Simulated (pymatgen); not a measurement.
# C₂H₃NS: X-ray and neutron lines compared

C₂H₃NS (space group P6₃/m, No. 176); a = 8.898 Å and c = 6.947 Å. Both patterns were computed from this one structure by kinematic theory, for Cu Kα₁ radiation (1.5406 Å) and neutrons of 1 Å (nuclear scattering alone). The axis d doesn’t depend on the wavelength, so lines of the same planes stand at the same place.

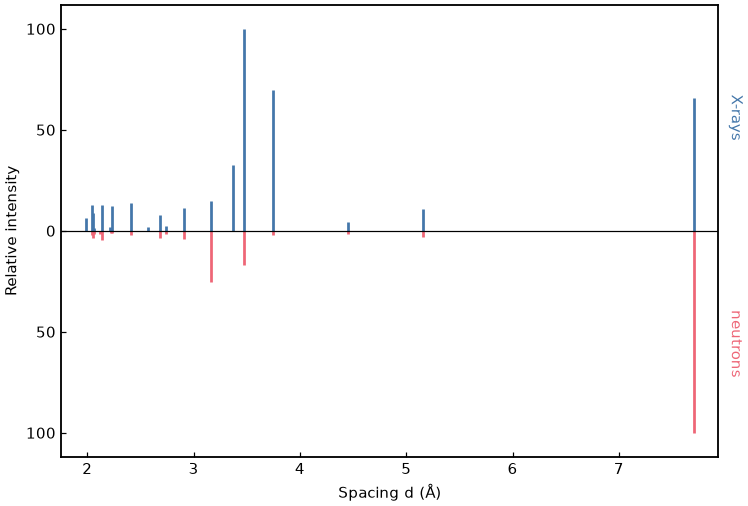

In the range that both cover, (002) (d = 3.474 Å) is the strongest line with X-rays and (100) (d = 7.706 Å) with neutrons. (100) goes from 66 % with X-rays to 100 % with neutrons. (002) goes from 100 % with X-rays to 17 % with neutrons. X-rays scatter from electrons, so S with 16 of them outweighs H with 1, and the atoms' scattering falls off towards small d. Neutrons scatter from nuclei, without such a fall-off, and with scattering lengths that have nothing to do with the number of electrons: 2.8 fm for S, 9.4 fm for N, 6.6 fm for C and −3.7 fm for H. The negative sign of H means a phase opposite to that of the other nuclei. Both patterns are scaled to their strongest line in the range shown; lines under about 1 % are missing.

What the underlying runs cost (pymatgen, H3C2SN), all on 1 thread of Arm Neoverse V2, shared host:

| run | wall time |
| --- | --- |
| X-ray powder pattern | 1.3 s |
| neutron powder pattern | 1.3 s |
